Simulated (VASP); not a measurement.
**Molecular dynamics, with input and output: Ba$_{2}$H$_{7}$O$_{12}$ (part 1 of 6)**

The run: molecular dynamics of Ba$_{2}$H$_{7}$O$_{12}$ (defect cell, 21 atoms in the cell). Method and program: Kohn-Sham DFT of a periodic cell, PBE, VASP PAW PBE potentials, recommended, no spin polarisation (VASP 6.6.1).

The structure derives from a Materials Project entry. It belongs to a series of runs on one base structure; here: dynamics from the start.

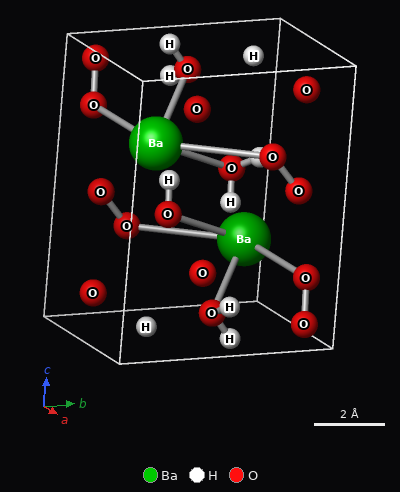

The structure as given in the input (ball-and-stick view of the reduced cell, seen slightly off an axis).

INCAR:
```
SYSTEM = Ba2H7O12
  PREC = Accurate
  ENCUT = 520
  EDIFF = 1E-5
  ISMEAR = -1
  SIGMA = 0.05
  LREAL = Auto
  LASPH = .True.
  NELM = 100
  ALGO = Normal
  ISIF = 2
  LWAVE = .False.
  LCHARG = .True.
  GGA = PE
  NBANDS = 66
  IBRION = 0
  NSW = 40
  POTIM = 0.5
  TEBEG = 1400.0
  TEEND = 1400.0
  ISYM = 0
  NELMIN = 4
  RANDOM_SEED = 776054 0 0
  MDALGO = 1
  ANDERSEN_PROB = 0.0
```

KPOINTS:
```
Automatic mesh
0
Gamma
  2 2 1
  0 0 0
```

POSCAR:
```
Ba2H7O12
1.0
    5.4031710000     -3.1459500000      0.0000000000
    5.4031710000      3.1459500000      0.0000000000
   -2.2389390000      0.0000000000      8.7210470000
Ba H O
2 7 12
Direct
    0.8624550000      0.1375450000      0.2500000000
    0.1375450000      0.8624550000      0.7500000000
    0.2674210000      0.4019260000      0.1243890000
    0.4019260000      0.2674210000      0.6243890000
    0.7325790000      0.5980740000      0.8756110000
    0.3326540000      0.4141430000      0.4844930000
    0.5858570000      0.6673460000      0.0155070000
    0.6673460000      0.5858570000      0.5155070000
    0.4141430000      0.3326540000      0.9844930000
    0.9300070000      0.8048120000      0.4427220000
    0.1951880000      0.0699930000      0.0572780000
    0.0699930000      0.1951880000      0.5572780000
    0.8048120000      0.9300070000      0.9427220000
    0.9794300000      0.6506000000      0.3057380000
    0.3494000000      0.0205700000      0.1942620000
    0.0205700000      0.3494000000      0.6942620000
    0.6506000000      0.9794300000      0.8057380000
    0.5615210000      0.6177880000      0.4142620000
    0.3822120000      0.4384790000      0.0857380000
    0.4384790000      0.3822120000      0.5857380000
    0.6177880000      0.5615210000      0.9142620000
```

Run on 1 thread of AMD EPYC (Zen 5), 192 GiB of memory available, shared host.

Command:
```bash
cat potpaw_PBE.64/Ba_sv/POTCAR potpaw_PBE.64/H/POTCAR potpaw_PBE.64/O/POTCAR > POTCAR
mpirun -np 1 vasp_std > vasp.out
```

OSZICAR:
```
N       E                     dE             d eps       ncg     rms          rms(c)
DAV:   1     0.695530711052E+03    0.69553E+03   -0.49531E+04   528   0.135E+03
DAV:   2    -0.513068118715E+02   -0.74684E+03   -0.72386E+03   686   0.308E+02
DAV:   3    -0.111618626236E+03   -0.60312E+02   -0.59377E+02   614   0.948E+01
DAV:   4    -0.113444567802E+03   -0.18259E+01   -0.18136E+01   824   0.140E+01
DAV:   5    -0.113467394750E+03   -0.22827E-01   -0.22813E-01   664   0.159E+00    0.202E+01
DAV:   6    -0.109174498095E+03    0.42929E+01   -0.42554E+01   640   0.219E+01    0.268E+01
DAV:   7    -0.107211905111E+03    0.19626E+01   -0.11291E+02   632   0.932E+00    0.126E+01
DAV:   8    -0.111098404810E+03   -0.38865E+01   -0.28779E+01   704   0.113E+01    0.194E+01
DAV:   9    -0.107221226807E+03    0.38772E+01   -0.18304E+01   696   0.635E+00    0.156E+01
DAV:  10    -0.105953867421E+03    0.12674E+01   -0.56193E+00   696   0.370E+00    0.114E+01
DAV:  11    -0.105834243603E+03    0.11962E+00   -0.36377E+00   720   0.327E+00    0.948E+00
DAV:  12    -0.105419827607E+03    0.41442E+00   -0.35444E+00   768   0.392E+00    0.128E+01
DAV:  13    -0.104858511166E+03    0.56132E+00   -0.87037E+00   720   0.338E+00    0.632E+00
DAV:  14    -0.104852562035E+03    0.59491E-02   -0.44949E-01   736   0.244E+00    0.105E+01
DAV:  15    -0.104648341181E+03    0.20422E+00   -0.15098E+00   624   0.120E+00    0.255E+00
DAV:  16    -0.104660734427E+03   -0.12393E-01   -0.13116E-01   640   0.936E-01    0.182E+00
DAV:  17    -0.104713687826E+03   -0.52953E-01   -0.38779E-01   768   0.884E-01    0.473E+00
DAV:  18    -0.104649367229E+03    0.64321E-01   -0.21879E-01   752   0.800E-01    0.999E-01
DAV:  19    -0.104656670843E+03   -0.73036E-02   -0.70739E-03   592   0.323E-01    0.896E-01
DAV:  20    -0.104655543158E+03    0.11277E-02   -0.44879E-03   728   0.130E-01    0.450E-01
DAV:  21    -0.104656077685E+03   -0.53453E-03   -0.16456E-03   680   0.123E-01    0.183E-01
DAV:  22    -0.104656462106E+03   -0.38442E-03   -0.45168E-04   648   0.729E-02    0.929E-02
DAV:  23    -0.104656485283E+03   -0.23177E-04   -0.10830E-04   608   0.367E-02    0.688E-02
DAV:  24    -0.104656488906E+03   -0.36228E-05   -0.49967E-05   432   0.180E-02
      1 T=  1388. E= -.10106874E+03 F= -.10465649E+03 E0= -.10452528E+03  EK= 0.35877E+01 SP= 0.00E+00 SK= 0.00E+00
       N       E                     dE             d eps       ncg     rms          rms(c)
DAV:   1    -0.104538113165E+03    0.11837E+00   -0.56380E+00   530   0.977E+00    0.201E+00
DAV:   2    -0.105308688144E+03   -0.77057E+00   -0.38325E+00   640   0.379E+00    0.104E+01
DAV:   3    -0.104965675187E+03    0.34301E+00   -0.72930E-01   736   0.268E+00    0.907E+00
DAV:   4    -0.104572987330E+03    0.39269E+00   -0.60249E-01   704   0.199E+00    0.347E+00
DAV:   5    -0.104568465935E+03    0.45214E-02   -0.14969E-01   688   0.766E-01    0.260E+00
DAV:   6    -0.104536852456E+03    0.31613E-01   -0.76658E-02   680   0.576E-01    0.949E-01
DAV:   7    -0.104541678874E+03   -0.48264E-02   -0.33186E-02   672   0.358E-01    0.100E+00
DAV:   8    -0.104540264614E+03    0.14143E-02   -0.10058E-02   664   0.271E-01    0.419E-01
DAV:   9    -0.104540412962E+03   -0.14835E-03   -0.41964E-03   640   0.166E-01    0.323E-01
DAV:  10    -0.104540291598E+03    0.12136E-03   -0.48415E-04   592   0.990E-02    0.139E-01
DAV:  11    -0.104540305757E+03   -0.14158E-04   -0.14528E-04   664   0.420E-02    0.431E-02
DAV:  12    -0.104540349779E+03   -0.44023E-04   -0.93821E-05   496   0.286E-02    0.720E-02
DAV:  13    -0.104540341392E+03    0.83873E-05   -0.93178E-05   400   0.187E-02
      2 T=  1344. E= -.10106544E+03 F= -.10454034E+03 E0= -.10440799E+03  EK= 0.34749E+01 SP= 0.00E+00 SK= 0.00E+00
       N       E                     dE             d eps       ncg     rms          rms(c)
DAV:   1    -0.104341751223E+03    0.19860E+00   -0.57971E-02   568   0.243E+00    0.297E-01
DAV:   2    -0.104394304194E+03   -0.52553E-01   -0.11807E-01   656   0.822E-01    0.532E+00
DAV:   3    -0.104328895068E+03    0.65409E-01   -0.31482E-01   614   0.550E-01    0.399E-01
DAV:   4    -0.104343908664E+03   -0.15014E-01   -0.10665E-02   540   0.339E-01    0.548E-01
DAV:   5    -0.104344320066E+03   -0.41140E-03   -0.45289E-03   592   0.147E-01    0.187E-01
DAV:   6    -0.104344394784E+03   -0.74719E-04   -0.74721E-04   680   0.609E-02    0.135E-01
DAV:   7    -0.104344373614E+03    0.21171E-04   -0.20456E-04   624   0.449E-02    0.358E-02
DAV:   8    -0.104344403322E+03   -0.29708E-04   -0.90252E-05   534   0.300E-02    0.102E-01
DAV:   9    -0.104344374992E+03    0.28330E-04   -0.10047E-04   450   0.204E-02    0.372E-02
DAV:  10    -0.104344378026E+03   -0.30332E-05   -0.11281E-05   282   0.145E-02
      3 T=  1270. E= -.10106172E+03 F= -.10434438E+03 E0= -.10421113E+03  EK= 0.32827E+01 SP= 0.00E+00 SK= 0.00E+00
       N       E                     dE             d eps       ncg     rms          rms(c)
DAV:   1    -0.104122065651E+03    0.22231E+00   -0.92150E-03   616   0.202E+00    0.663E-02
DAV:   2    -0.104124025668E+03   -0.19600E-02   -0.13137E-02   632   0.389E-01    0.598E-01
DAV:   3    -0.104122918070E+03    0.11076E-02   -0.35031E-03   720   0.105E-01    0.965E-02
DAV:   4    -0.104123172020E+03   -0.25395E-03   -0.86181E-04   624   0.518E-02    0.202E-01
DAV:   5    -0.104123054186E+03    0.11783E-03   -0.51066E-04   616   0.391E-02    0.605E-02
DAV:   6    -0.104123079692E+03   -0.25506E-04   -0.99766E-05   480   0.212E-02    0.659E-02
DAV:   7    -0.104123071580E+03    0.81119E-05   -0.42837E-05   356   0.189E-02
      4 T=  1185. E= -.10105833E+03 F= -.10412307E+03 E0= -.10398897E+03  EK= 0.30647E+01 SP= 0.00E+00 SK= 0.00E+00
       N       E                     dE             d eps       ncg     rms          rms(c)
DAV:   1    -0.103928312694E+03    0.19477E+00   -0.89993E-03   628   0.188E+00    0.174E-01
DAV:   2    -0.103946654482E+03   -0.18342E-01   -0.44870E-02   680   0.544E-01    0.257E+00
DAV:   3    -0.103925718313E+03    0.20936E-01   -0.25720E-02   744   0.397E-01    0.211E-01
DAV:   4    -0.103928918456E+03   -0.32001E-02   -0.13959E-03   608   0.145E-01    0.167E-01
DAV:   5    -0.103929026100E+03   -0.10764E-03   -0.43799E-04   688   0.542E-02    0.131E-01
DAV:   6    -0.103929004668E+03    0.21433E-04   -0.32711E-04   576   0.314E-02    0.924E-02
DAV:   7    -0.103929160950E+03   -0.15628E-03   -0.94868E-04   600   0.459E-02    0.255E-01
DAV:   8    -0.103928975561E+03    0.18539E-03   -0.94658E-04   560   0.421E-02    0.363E-02
DAV:   9    -0.103929009431E+03   -0.33870E-04   -0.30210E-05   412   0.289E-02    0.101E-02
DAV:  10    -0.103929010988E+03   -0.15565E-05   -0.43681E-06   282   0.931E-03
      5 T=  1111. E= -.10105557E+03 F= -.10392901E+03 E0= -.10379408E+03  EK= 0.28734E+01 SP= 0.00E+00 SK= 0.00E+00
       N       E                     dE             d eps       ncg     rms          rms(c)
DAV:   1    -0.103804357527E+03    0.12465E+00   -0.76037E-03   658   0.173E+00    0.215E-01
DAV:   2    -0.103832081287E+03   -0.27724E-01   -0.73924E-02   680   0.577E-01    0.330E+00
DAV:   3    -0.103799393746E+03    0.32688E-01   -0.73268E-02   718   0.479E-01    0.258E-01
DAV:   4    -0.103804773559E+03   -0.53798E-02   -0.32625E-03   632   0.189E-01    0.289E-01
DAV:   5    -0.103804895725E+03   -0.12217E-03   -0.12566E-03   688   0.835E-02    0.208E-01
DAV:   6    -0.103804797353E+03    0.98372E-04   -0.45934E-04   640   0.464E-02    0.598E-02
DAV:   7    -0.103804881853E+03   -0.84500E-04   -0.41178E-04   600   0.347E-02    0.155E-01
DAV:   8    -0.103804802991E+03    0.78862E-04   -0.29938E-04   552   0.276E-02    0.155E-02
DAV:   9    -0.103804821153E+03   -0.18161E-04   -0.72578E-06   326   0.156E-02    0.701E-03
DAV:  10    -0.103804822201E+03   -0.10485E-05   -0.14408E-06   282   0.640E-03
      6 T=  1064. E= -.10105413E+03 F= -.10380482E+03 E0= -.10366920E+03  EK= 0.27507E+01 SP= 0.00E+00 SK= 0.00E+00
       N       E                     dE             d eps       ncg     rms          rms(c)
DAV:   1    -0.103772674079E+03    0.32147E-01   -0.39160E-03   550   0.167E+00    0.747E-02
DAV:   2    -0.103776051031E+03   -0.33770E-02   -0.98462E-03   664   0.287E-01    0.108E+00
DAV:   3    -0.103772288375E+03    0.37627E-02   -0.51705E-03   732   0.170E-01    0.118E-01
DAV:   4    -0.103772945923E+03   -0.65755E-03   -0.29393E-04   560   0.647E-02    0.615E-02
DAV:   5    -0.103772988912E+03   -0.42989E-04   -0.80293E-05   536   0.276E-02    0.653E-02
DAV:   6    -0.103772980156E+03    0.87566E-05   -0.84444E-05   360   0.129E-02
      7 T=  1052. E= -.10105444E+03 F= -.10377298E+03 E0= -.10363679E+03  EK= 0.27185E+01 SP= 0.00E+00 SK= 0.00E+00
       N       E                     dE             d eps       ncg     rms          rms(c)
DAV:   1    -0.103827962960E+03   -0.54974E-01   -0.42183E-03   580   0.169E+00    0.290E-01
DAV:   2    -0.103887359770E+03   -0.59397E-01   -0.21919E-01   720   0.729E-01    0.456E+00
DAV:   3    -0.103818567310E+03    0.68792E-01   -0.19414E-01   744   0.685E-01    0.901E-01
DAV:   4    -0.103827268958E+03   -0.87016E-02   -0.61494E-03   648   0.294E-01    0.920E-02
DAV:   5    -0.103828654417E+03   -0.13855E-02   -0.39423E-03   696   0.116E-01    0.510E-01
DAV:   6    -0.103827888838E+03    0.76558E-03   -0.30273E-03   736   0.838E-02    0.770E-02
DAV:   7    -0.103828051910E+03   -0.16307E-03   -0.22662E-04   552   0.385E-02    0.966E-02
DAV:   8    -0.103828035748E+03    0.16162E-04   -0.73958E-05   472   0.261E-02    0.143E-02
DAV:   9    -0.103828041724E+03   -0.59753E-05   -0.52092E-06   296   0.146E-02
      8 T=  1072. E= -.10105646E+03 F= -.10382804E+03 E0= -.10369133E+03  EK= 0.27716E+01 SP= 0.00E+00 SK= 0.00E+00
       N       E                     dE             d eps       ncg     rms          rms(c)
DAV:   1    -0.103937762613E+03   -0.10973E+00   -0.46880E-03   654   0.178E+00    0.293E-01
DAV:   2    -0.104000957680E+03   -0.63195E-01   -0.28138E-01   688   0.753E-01    0.493E+00
DAV:   3    -0.103927968800E+03    0.72989E-01   -0.29371E-01   752   0.712E-01    0.798E-01
DAV:   4    -0.103936907298E+03   -0.89385E-02   -0.53809E-03   624   0.263E-01    0.142E-01
DAV:   5    -0.103938643900E+03   -0.17366E-02   -0.30127E-03   678   0.124E-01    0.530E-01
DAV:   6    -0.103937767810E+03    0.87609E-03   -0.23635E-03   664   0.914E-02    0.104E-01
DAV:   7    -0.103937977591E+03   -0.20978E-03   -0.40188E-04   536   0.484E-02    0.884E-02
DAV:   8    -0.103937968872E+03    0.87191E-05   -0.95399E-05   384   0.209E-02
      9 T=  1113. E= -.10105948E+03 F= -.10393797E+03 E0= -.10380085E+03  EK= 0.28785E+01 SP= 0.00E+00 SK= 0.00E+00
       N       E                     dE             d eps       ncg     rms          rms(c)
DAV:   1    -0.104054440828E+03   -0.11646E+00   -0.48464E-03   648   0.189E+00    0.818E-02
DAV:   2    -0.104058439973E+03   -0.39991E-02   -0.19680E-02   640   0.373E-01    0.112E+00
DAV:   3    -0.104054374433E+03    0.40655E-02   -0.12628E-02   728   0.180E-01    0.136E-01
DAV:   4    -0.104055125951E+03   -0.75152E-03   -0.54354E-04   608   0.798E-02    0.145E-01
DAV:   5    -0.104055101069E+03    0.24881E-04   -0.20188E-04   584   0.371E-02    0.685E-02
DAV:   6    -0.104055102978E+03   -0.19083E-05   -0.84795E-05   336   0.158E-02
     10 T=  1158. E= -.10106260E+03 F= -.10405510E+03 E0= -.10391771E+03  EK= 0.29925E+01 SP= 0.00E+00 SK= 0.00E+00
       N       E                     dE             d eps       ncg     rms          rms(c)
DAV:   1    -0.104128653989E+03   -0.73553E-01   -0.58587E-03   590   0.199E+00    0.256E-01
DAV:   2    -0.104174544678E+03   -0.45891E-01   -0.12155E-01   704   0.717E-01    0.430E+00
DAV:   3    -0.104121717879E+03    0.52827E-01   -0.14331E-01   720   0.578E-01    0.639E-01
DAV:   4    -0.104128766572E+03   -0.70487E-02   -0.61305E-03   632   0.237E-01    0.132E-01
DAV:   5    -0.104129639242E+03   -0.87267E-03   -0.14813E-03   664   0.932E-02    0.362E-01
DAV:   6    -0.104129205706E+03    0.43354E-03   -0.11994E-03   616   0.626E-02    0.824E-02
DAV:   7    -0.104129438935E+03   -0.23323E-03   -0.69567E-04   656   0.495E-02    0.223E-01
DAV:   8    -0.104129292895E+03    0.14604E-03   -0.47465E-04   632   0.453E-02    0.302E-02
DAV:   9    -0.104129320968E+03   -0.28073E-04   -0.23055E-05   432   0.288E-02    0.123E-02
DAV:  10    -0.104129322163E+03   -0.11951E-05   -0.49112E-06   282   0.109E-02
     11 T=  1185. E= -.10106511E+03 F= -.10412932E+03 E0= -.10399162E+03  EK= 0.30642E+01 SP= 0.00E+00 SK= 0.00E+00
       N       E                     dE             d eps       ncg     rms          rms(c)
DAV:   1    -0.104120827206E+03    0.84938E-02   -0.91295E-03   572   0.205E+00    0.347E-01
DAV:   2    -0.104180103599E+03   -0.59276E-01   -0.19822E-01   648   0.821E-01    0.434E+00
DAV:   3    -0.104117281302E+03    0.62822E-01   -0.14491E-01   680   0.693E-01    0.138E+00
DAV:   4    -0.104119848403E+03   -0.25671E-02   -0.13118E-02   608   0.329E-01    0.121E-01
DAV:   5    -0.104122454075E+03   -0.26057E-02   -0.39113E-03   640   0.155E-01    0.535E-01
DAV:   6    -0.104121675423E+03    0.77865E-03   -0.29893E-03   720   0.854E-02    0.699E-02
DAV:   7    -0.104121954910E+03   -0.27949E-03   -0.75468E-04   624   0.488E-02    0.245E-01
DAV:   8    -0.104121789052E+03    0.16586E-03   -0.68059E-04   552   0.397E-02    0.212E-02
DAV:   9    -0.104121825083E+03   -0.36031E-04   -0.13197E-05   368   0.220E-02    0.980E-03
DAV:  10    -0.104121826463E+03   -0.13792E-05   -0.30297E-06   282   0.866E-03
     12 T=  1182. E= -.10106609E+03 F= -.10412183E+03 E0= -.10398393E+03  EK= 0.30557E+01 SP= 0.00E+00 SK= 0.00E+00
       N       E                     dE             d eps       ncg     rms          rms(c)
DAV:   1    -0.104022237698E+03    0.99587E-01   -0.10312E-02   528   0.203E+00    0.222E-01
DAV:   2    -0.104046462459E+03   -0.24225E-01   -0.84003E-02   664   0.605E-01    0.254E+00
DAV:   3    -0.104021261368E+03    0.25201E-01   -0.48649E-02   688   0.415E-01    0.932E-01
DAV:   4    -0.104022299054E+03   -0.10377E-02   -0.59939E-03   582   0.202E-01    0.109E-01
DAV:   5    -0.104023528168E+03   -0.12291E-02   -0.21584E-03   600   0.975E-02    0.355E-01
DAV:   6    -0.104023240496E+03    0.28767E-03   -0.14830E-03   672   0.577E-02    0.609E-02
DAV:   7    -0.104023369578E+03   -0.12908E-03   -0.26981E-04   576   0.363E-02    0.172E-01
DAV:   8    -0.104023286683E+03    0.82896E-04   -0.23066E-04   512   0.297E-02    0.309E-02
DAV:   9    -0.104023298736E+03   -0.12053E-04   -0.18390E-05   374   0.230E-02    0.956E-03
DAV:  10    -0.104023299540E+03   -0.80463E-06   -0.46153E-06   282   0.989E-03
     13 T=  1145. E= -.10106386E+03 F= -.10402330E+03 E0= -.10388525E+03  EK= 0.29594E+01 SP= 0.00E+00 SK= 0.00E+00
       N       E                     dE             d eps       ncg     rms          rms(c)
DAV:   1    -0.103874022552E+03    0.14928E+00   -0.21396E-02   596   0.201E+00    0.134E-01
DAV:   2    -0.103879952462E+03   -0.59299E-02   -0.29743E-02   648   0.453E-01    0.121E+00
DAV:   3    -0.103873845373E+03    0.61071E-02   -0.13228E-02   632   0.195E-01    0.197E-01
DAV:   4    -0.103875171619E+03   -0.13262E-02   -0.19005E-03   560   0.105E-01    0.230E-01
DAV:   5    -0.103875172944E+03   -0.13249E-05   -0.11306E-03   624   0.603E-02    0.186E-01
DAV:   6    -0.103875104108E+03    0.68835E-04   -0.52516E-04   504   0.354E-02    0.591E-02
DAV:   7    -0.103875129253E+03   -0.25145E-04   -0.88595E-05   536   0.285E-02    0.893E-02
DAV:   8    -0.103875111671E+03    0.17582E-04   -0.10380E-04   360   0.196E-02    0.508E-02
DAV:   9    -0.103875109511E+03    0.21603E-05   -0.20700E-05   296   0.194E-02
     14 T=  1090. E= -.10105799E+03 F= -.10387511E+03 E0= -.10373697E+03  EK= 0.28171E+01 SP= 0.00E+00 SK= 0.00E+00
       N       E                     dE             d eps       ncg     rms          rms(c)
DAV:   1    -0.103769037238E+03    0.10607E+00   -0.34262E-02   568   0.199E+00    0.150E-01
DAV:   2    -0.103777625345E+03   -0.85881E-02   -0.32563E-02   664   0.448E-01    0.194E+00
```

Run time: the PBE dynamics run behind this (21 atoms in its input) needed 42 min on one MPI rank of AMD EPYC 9R45 (Zen 5). The machine was shared with other jobs.
